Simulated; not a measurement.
Consider CaSnO3 (Megawite).

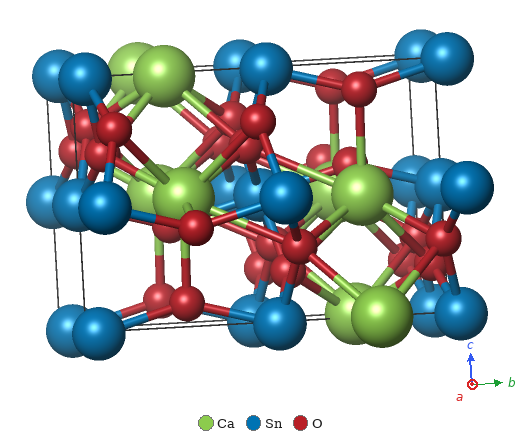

The structure (calcium green, tin blue, oxygen red). 2×1×1 cells are drawn. Some periodic images of atoms are drawn too.

It takes space group Pnma (No. 62, orthorhombic). The conventional cell has a = 5.681 Å, b = 7.906 Å, c = 5.532 Å, α = 90.00°, β = 90.00°, γ = 90.00°. Ca has 8 O at 2.34 to 2.79 Å nearest. Nearest to Sn lie 6 O at 2.06 Å. Nearest to O lie 2 Sn at 2.06 Å and 2 Ca at 2.34 to 2.41 Å. O has 2 Sn at 2.06 Å and 3 Ca at 2.36 to 2.79 Å nearest. Farther neighbours and most contacts between anions are not listed.

```
Ca Sn O
1.0
     5.68100    0.00000    0.00000
     0.00000    7.90600    0.00000
     0.00000    0.00000    5.53200
Ca Sn O
4 4 12
Direct
  0.05090 0.25000 0.98690
  0.94910 0.75000 0.01310
  0.44910 0.75000 0.48690
  0.55090 0.25000 0.51310
  0.50000 0.00000 0.00000
  0.50000 0.50000 0.00000
  0.00000 0.00000 0.50000
  0.00000 0.50000 0.50000
  0.46150 0.25000 0.09940
  0.53850 0.75000 0.90060
  0.03850 0.75000 0.59940
  0.96150 0.25000 0.40060
  0.29810 0.05140 0.69920
  0.70190 0.55140 0.30080
  0.20190 0.94860 0.19920
  0.79810 0.44860 0.80080
  0.70190 0.94860 0.30080
  0.29810 0.44860 0.69920
  0.79810 0.05140 0.80080
  0.20190 0.55140 0.19920
```

The cell and positions come from the Crystallography Open Database and are kept as given unless a step says otherwise. PAW set soft_2, made with PBE.

Gaps computed with an electronic-structure code without a self-energy: LDA 2.52 eV, HSE06 4.16 eV and PBE0 4.89 eV.

Estimate the G0W0@LDA gap with 2×2×2 mesh, 934 empty bands, screening to 140 eV, default PAW files.

About 4.13 eV: on its mesh the run moves the gap from 2.52 eV by +1.61 eV. Among the scalar-relativistic levels given, HSE06 is nearest (+0.03 eV). Bands and cutoff are finite, so the gap is not at the basis limit. The miss can reach some tenths of an eV and take either sign; the mesh is an error of its own. The 2×2×2 mesh is coarse for this cell (its supercell is 11 Å along the shortest edge). The RPA ε∞ on it, from the LDA start, is 4.36, 4.37 and 4.55; such meshes misread the long-range screening, most where the gap is narrow. The many-body steps are scalar-relativistic: spin-orbit coupling is not in them.

Wall times in the study that this comes from, which may hold more runs than are used here (CaSnO3, 20 atoms, cutoff 420 eV), all on 1 × NVIDIA GB200 (shared by up to 2 runs) with 24 threads of Arm Neoverse V2, shared host:

| run | level | k-mesh | empty bands | screening cutoff | frequencies | wall time |
| --- | --- | --- | --- | --- | --- | --- |
| SCF and bands | LDA | 4×4×4 | – | – | – | 3.2 s |
| G0W0 | LDA | 2×2×2 | 934 | 140 eV | contour deformation | 11 s |
| SCF and bands | HSE06 | 4×2×4 | – | – | – | 17 s |
| SCF and bands | PBE0 | 4×2×4 | – | – | – | 17 s |

[Paths, hosts, dates, memory and timing lines, banners, echoed tables and standing remarks are left out of the program output.]

[Logs are printed without paths, hosts, clocks, repeated set-up lines and the standing remarks that a program may print on its own settings, such as how far it seeks lower states.]

[Runs of the session that timed out or met a known fault of the program may be left out.]

[Cells called generated may have been cut or substituted from an entry of the Crystallography Open Database or the Materials Project.]

[Hosts, paths, dates, database ids (printed as entryN), source tags and the programs' standing remarks are cut or masked in the printed files.]
